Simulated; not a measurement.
# Sb_Ga in GaN (F-43m), charge 0, part 2 of 2

How does the lattice of GaN (F-43m) respond to Sb_Ga at charge 0, and which states lie at the filling edge? The model is a cell of 54 host atoms with 1 Ga taken out and 1 Sb put in.

Plane-wave PAW DFT, r2SCAN; relaxation and single points of a defect supercell.

So far: The structure; Relaxation, r2SCAN.

## (2) Relaxation, r2SCAN (continued)

Level of this step: plane-wave PAW DFT, r2SCAN; relaxation of all atoms of a defect supercell; PAW set soft_1.

Relaxation path:

```
step  energy less that of the first step (eV)  largest force component (eV/Å)
   1                                   0.0000                          2.3998
   2                                  -1.5602                          1.2916
   3                                  -2.2391                          0.2610
   4                                  -2.2913                          0.1864
   5                                  -2.2573                          0.4866
   6                                  -2.3349                          0.2476
   7                                  -2.3587                          0.2074
   8                                  -2.3655                          0.0506
   9                                  -2.3659                          0.0116
```

Relaxation step 5 was tried and not accepted.

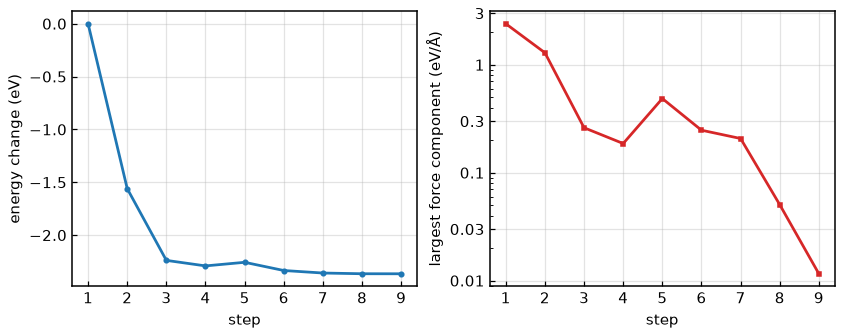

Energy and largest force along the relaxation.

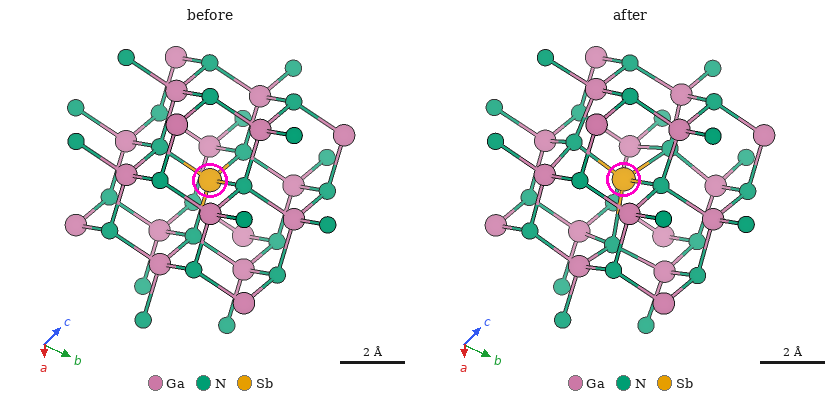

Before and after: the atoms that start within 5 Å of the centre. Sb35, which moves most, is ringed if it is among them.

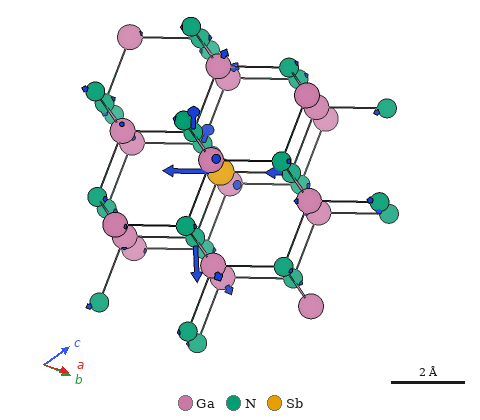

Displacements in the relaxation from the typed sites near the centre, exaggerated, the mean shift taken out; the longest in the cell stands for 0.34 Å.

The atoms that moved most (Å, from the sites as typed, ahead of the random displacement, the mean shift of all atoms taken out):

```
atom      dx      dy      dz  length
Sb35  -0.198  -0.198  -0.198   0.343
 N34  -0.100  -0.100   0.234   0.274
 N18   0.234  -0.100  -0.100   0.274
 N30  -0.100   0.234  -0.100   0.274
 N36  -0.079  -0.079  -0.079   0.138
Ga13   0.070   0.019  -0.032   0.080
Ga51  -0.032   0.019   0.070   0.080
Ga47  -0.032   0.070   0.019   0.080
```

The largest force component ends at 0.0116 eV/Å, within the tolerance of 0.02 eV/Å. The energy fell by 2.37 eV, counted from the randomly displaced start.

Neighbours of Sb35 at the end:

```
atom  distance (Å)
 N30         2.129
 N18         2.129
 N34         2.129
 N36         2.153
Ga17         2.924
Ga33         2.924
Ga29         2.924
 Ga5         3.275
Ga21         3.275
Ga51         3.275
Ga25         3.275
Ga13         3.275
Ga47         3.275
```

## (3) Single point

This run also reports how far each state near the gap is spread.

Contents of q0.point/input.yaml:

```yaml
crystal:
  checkpoint: "../q0.relax.run"
  host: checkpoint
basis:
  ecutwfc: 500
  xc_grid: 2
hamiltonian:
  xc: r2scan
  pseudopotentials: { kind: paw, paw: { folder: soft_1 } }
kpoints:
  mp_grid: { grid: [2, 2, 2], shift: [0.5, 0.5, 0.5] }
scf:
  occupations: { method: fixed }
  max_iter: 100
output:
  forces: true
  eigenvalues: true
  charged_corrections:
    epsilon: 6.0
    static_epsilon: 10.56
    defect_position: [0.333333, 0.666667, 0.666667]
  eigenstates: { localisation: true }
  populations: true
  band_densities: [{ bands: [v1, v1] }, { bands: [c1, c1] }]
  write_density: true
  write_potential: true
  volumetric_format: npy
  elf: true
checkpoint:
  read: "../q0.relax.run"
  write: "../q0.point.run"
  compress: false
  write_wavefunctions: false
  write_every: 100000
```

On the command line:

```
$ dft run input.yaml --threads 4 --pin off --max-ram 15073MiB --backend cpu --events-out ev --progress --plain --runs-dir out
```

Numbers of over 12 decimals in the logs are rounded to 6 here.

The program printed:

```text
[...]
Warning: the atoms were moved onto the symmetric positions of the space group found under crystal.symmetry.tolerance 1.0e-5 (fractional; [...]
Warning: checkpoint.read: the run can stay near the saved state's solution: 41 site(s) moved relative to the saved geometry (max |Δs| = 5.145e-6 fractional); [...]
crystal.checkpoint: the structure is that of <dir>, a `relax` run, at its step 9: its result, under r2scan at a charge of 0 e; 54 atoms read, 0 with a starting moment; crystal.structure_sha256 for this input is
[...]
Crystal: 54 atoms, lattice volume = 614.353 Å³
Basis set: ecut = 500 eV, 15593 PW (Γ), exchange–correlation on 144×144×144 points (8 copies of the dense FFT grid, shifted against one another)
Bands: 298, of which v1, the nominal top of the filled ones, is band 244 counted from 1 (243 counted from 0)
Symmetry: 2 space group operations
[...]
k-points: 3 of 8 (time reversal used)
[...]
SCF iter   1: F=—  HF=-115465.763100 eV  |F-HF|=—  |Δ(HF+E_count)|=         —  Δρ=8.68e-7  dr2=4.60e-9  dr2_τ=2.10e-7  ethr=1.81e-8  ⟨swp⟩=4.0  Hψ=5791  notcnv=0  defer=156
eigensolver tolerance schedule: the retry pair's looser diagonalisation over-reported the residual by 19233.57 of it (diagonalisation noise at 0.13 of the residual, at the tolerance the schedule requests for it); [...]
[...]
SCF iter   2: F=-115465.763100 eV  HF=-115465.763100 eV  |F-HF|=3.49e-10  |Δ(HF+E_count)|=   4.08e-8  Δρ=5.88e-7  dr2=2.27e-9  dr2_τ=1.47e-10  ethr=1.00e-12  ⟨swp⟩=13.7  Hψ=7850  notcnv=0
SCF 1 converged in 2 iterations: F = -115465.763100 eV  dr2 = 2.27e-9
[...]
SCF converged after 2 iterations
Free energy (F): -115465.763100 eV
[...]
Internal energy: -115465.763100 eV  (E = F + TS)
E sigma→0 (E₀):  -115465.763100 eV
Fermi energy:    11.997130 eV
[...]
--- Forces (eV/Å), atoms counted from 1 ---
  atom   1  Ga     0.00016303    -0.00067393    -0.00046751
  atom   2  N     -0.00041855    -0.00048613    -0.00056012
  [... 14 atoms left out ...]
  atom  17  Ga    -0.00077654     0.00425272     0.00404963
  atom  18  N     -0.01123255     0.00037640     0.00154607
  [... 4 atoms left out ...]
  atom  23  Ga    -0.00175769     0.00072626    -0.00175769
  [... 6 atoms left out ...]
  atom  30  N     -0.00000824    -0.00960290    -0.00000824
  atom  31  Ga    -0.00205983    -0.00204822     0.00070131
  [... 1 atom left out ...]
  atom  33  Ga     0.00404963     0.00425272    -0.00077654
  atom  34  N      0.00154607     0.00037640    -0.01123255
  atom  35  Sb    -0.00021077    -0.00023284    -0.00021077
  atom  36  N      0.00240902     0.00216655     0.00240902
  [... 16 atoms left out ...]
  atom  53  Ga     0.00070131    -0.00204822    -0.00205983
  [... 1 atom left out ...]
  max |Σ_I F_I| component: 2.08e-3 eV/Å
--- Band table (eV) ---
[...]
[... further k-points left out ...]
--- Löwdin populations: 54 sites ---
  site symbol       q [e]
     0     Ga     12.1614
     1      N      5.8067
  [... 14 atoms left out ...]
    16     Ga     12.2101
    17      N      5.8657
  [... 4 atoms left out ...]
    22     Ga     12.1777
  [... 6 atoms left out ...]
    29      N      5.8656
    30     Ga     12.1777
  [... 1 atom left out ...]
    32     Ga     12.2101
    33      N      5.8657
    34     Sb     13.5388
    35      N      5.8195
  [... 16 atoms left out ...]
    52     Ga     12.1777
  [... 1 atom left out ...]
  spilling = 0.001834 (of n_electrons = 488.000000)
--- Band densities, each state counted as filled ---
  window                                       electrons  max residual (eV)  cut levels
  bands: [v1, v1]                               2.000000             3.4e-9           0
  bands: [c1, c1]                               2.000000             2.2e-4           0
```

The job ended after 55 s (4 threads of Arm Neoverse V2, shared host; peak memory 3.5 GiB; 3.6 min of CPU time).

From eigenstates.tsv, first k-point; energies on the run's zero. The participation number counts the atoms that a state is spread over, of 54; bands count from 0.

```
spin  band  energy (eV)  occupation  participation  largest share on  share
both   238        8.948        2.00           28.9               N20   0.06
both   239        9.154        2.00           36.6               N20   0.04
both   240        9.155        2.00           36.6               N50   0.04
both   241        9.619        2.00           35.4               N44   0.04
both   242        9.619        2.00           35.4               N50   0.04
both   243       11.543        2.00            9.0              Sb35   0.22
both   244       12.735        0.00           45.5              Sb35   0.07
both   245       13.715        0.00           18.7              Sb35   0.16
both   246       14.159        0.00           28.8              Sb35   0.12
both   247       14.160        0.00           28.8              Sb35   0.12
both   248       14.424        0.00           51.1               Ga9   0.03
```

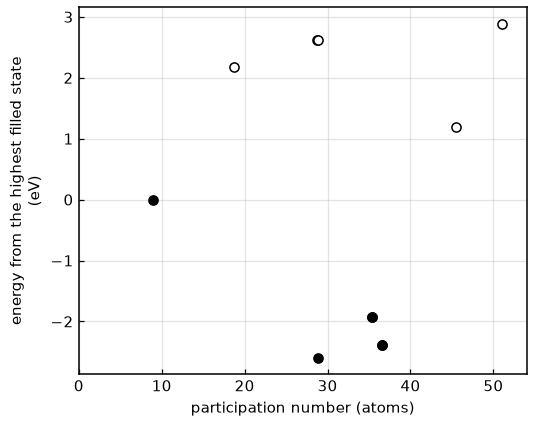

States next to the filling edge at the first k-point: energy against spread. Filled marks are occupied, open marks empty.

Under r2SCAN at the first k-point of a 2×2×2 shifted mesh, the highest filled state is spread over 9 of 54 atoms, and the lowest empty one, 1.19 eV above it, is spread over 45 of 54 atoms.

Valence electrons by atom (Löwdin), nearest atoms first, with the excess over far atoms of the same element, which can also hold differences between inequivalent host sites (the log counts sites from 0):

```
atom  distance from the centre (Å)  electrons  excess
Sb35                          0.34     13.539       -
 N36                          1.81      5.820   0.012
 N18                          2.20      5.866   0.058
 N34                          2.20      5.866   0.058
 N30                          2.20      5.866   0.058
Ga23                          3.15     12.178   0.014
Ga31                          3.15     12.178   0.014
Ga53                          3.15     12.178   0.014
```

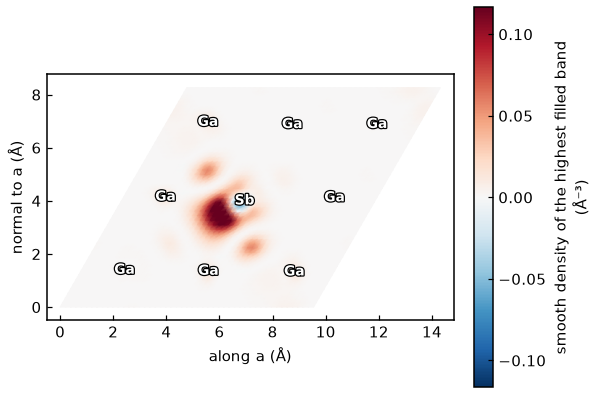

Smooth density of the highest filled band in the ac plane at fractional y = 0.667, through the centre, with atoms of Ga and Sb within 0.45 Å of it.

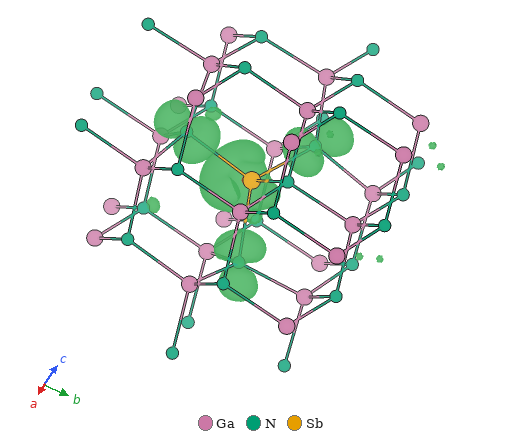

Surfaces of smooth density of the highest filled band = ±0.053 Å⁻³, which hold about 50 % of the integral of its size. The two colours are the two signs. Atoms within 5.5 Å of the centre are drawn.

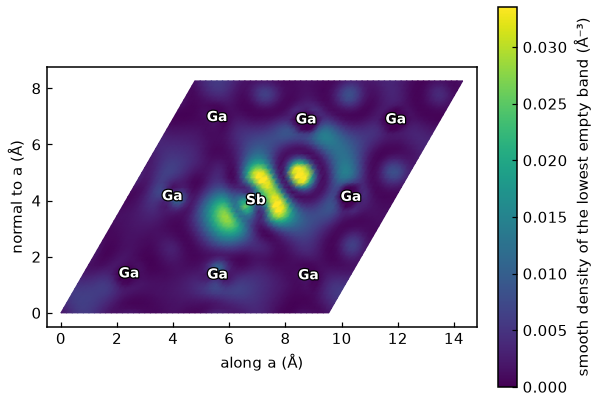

Smooth density of the lowest empty band in the ac plane at fractional y = 0.667, through the centre, with atoms of Ga and Sb within 0.45 Å of it.

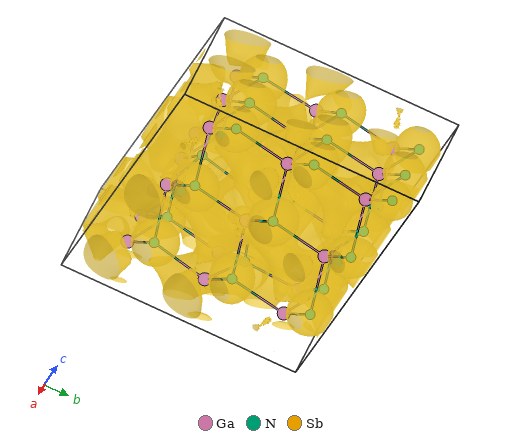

Surface of smooth density of the lowest empty band = 0.0031 Å⁻³, which holds about 70 % of the integral of its size.

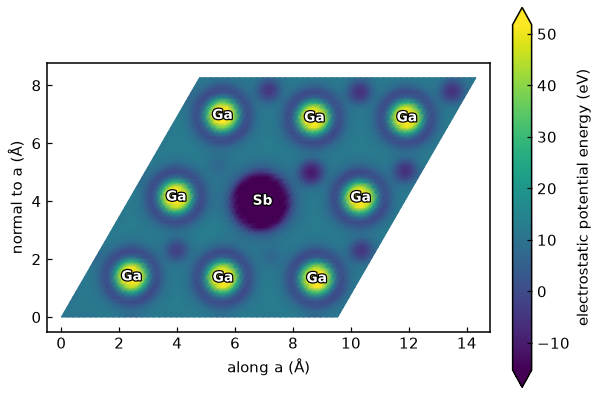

Electrostatic potential energy in the ac plane at fractional y = 0.667, through the centre, with atoms of Ga and Sb within 0.45 Å of it. With pseudopotentials it is smooth inside the atoms' cores, unlike the true potential.

From the caveats of place-levels on the r2SCAN run of this state at a 2×2×2 shifted mesh, each cut to its opening words:

- charge 0: its alignment with the host at atomic sites is doubtful: the mean over the far sites moves by +0.0860 eV from their farther parts to their nearer, more than [...]

## (4) Outcome

```
charge                                                                 : 0
total moment                                                           : none, the run has no spin polarisation
energy gained in the first finished relaxation of this state as set up : 2.37 eV, from the randomly displaced start
largest displacement from the ideal sites                              : 0.34 Å
neighbours of Sb35                                                     : N 2.13, N 2.13, N 2.13, N 2.15, Ga 2.92, Ga 2.92, Ga 2.92 Å
move of Sb35 off its site                                              : 0.34 Å
highest filled state at the first k-point                              : spread over 9 of 54 atoms
lowest empty state at the first k-point                                : 1.19 eV above it, spread over 45 of 54 atoms
```

What this shows: At charge 0 the cell relaxes by 2.37 eV from its start (a figure that depends in part on that start) in its first finished relaxation; after the last one (r2SCAN) atoms stand up to 0.34 Å from the ideal sites; at the first k-point the highest filled state is spread over 9 of 54 atoms and the lowest empty one lies 1.19 eV above it. place-levels (r2SCAN) holds charge 0 at 0 μB (lowest) and 2 μB (0.73 eV over the lowest), and puts (+1/0) at 2.38 eV and (0/−1) at 2.52 eV (with band filling) above the valence top, with a gap of 2.17 eV. The energy fell by 2.366 eV from the randomly displaced start; against the sites as typed, Sb35 ends farthest off, by 0.34 Å, once the mean shift is taken out. What this leaves open: r2SCAN makes the gap too small and tends to spread out bound carriers; spin–orbit coupling, which can matter with heavy atoms, is left out.

[Logs are printed without paths, hosts, clocks, repeated set-up lines and the standing remarks that a program may print on its own settings, such as how far it seeks lower states.]

[Hosts, paths, dates, database ids (printed as entryN), source tags and the programs' standing remarks are cut or masked in the printed files.]

[A defect's name tells the site on which it was built; relaxed atoms can leave that site.]

[For some hosts the program warned that the k-mesh of the response run may be too coarse for force constants and the static dielectric constant; such warnings are not shown here.]
